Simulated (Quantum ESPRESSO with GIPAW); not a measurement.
# Strain and magnetic shielding in GaN

GaN in the cubic space group F4̄3m. GIPAW with PBEsol, as programmed for Quantum ESPRESSO, gave the shielding tensors, with the atoms kept at their places relative to the cell. The cell was strained equally along all axes, from −2.0 to 2.0 %. Lines are parabolas through the points.

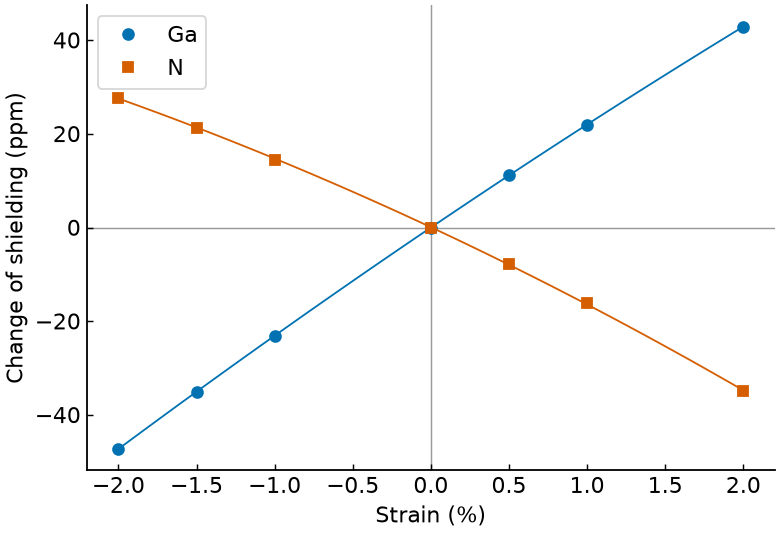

Ga moves more, by 22.5 ppm for 1 % of strain near zero. Its mean bond grows from 1.913 to 1.991 Å over the series, so a bond longer by 0.01 Å goes with 11.59 ppm of shielding. The shift changes the opposite way, as it counts down from a reference: δ = σ(reference) − σ. N moves the other way. Zero strain is the given cell, which needn't be this functional's own rest cell. NMR of GaN has been measured on another structure (P6₃mc).

Unless a measurement is named, the values are calculated.

Measured cost of this study's runs, whether or not they are used above (PBEsol, GaN, 2 atoms, k-mesh 11×11×11, cutoff 70 Ry), all on 4 MPI ranks of Arm Neoverse V2, shared host:

| program | run | runs | wall time |
| --- | --- | --- | --- |
| Quantum ESPRESSO's pw.x | SCF | 7 | 12 to 30 s each |
| Quantum ESPRESSO's gipaw.x | NMR shieldings | 7 | 74 s to 2.2 min each |

Each time is that of one step. Some steps read the files of earlier runs, which need not all be listed here.

[This study's Quantum ESPRESSO runs used a patched development version (8.0dev).]
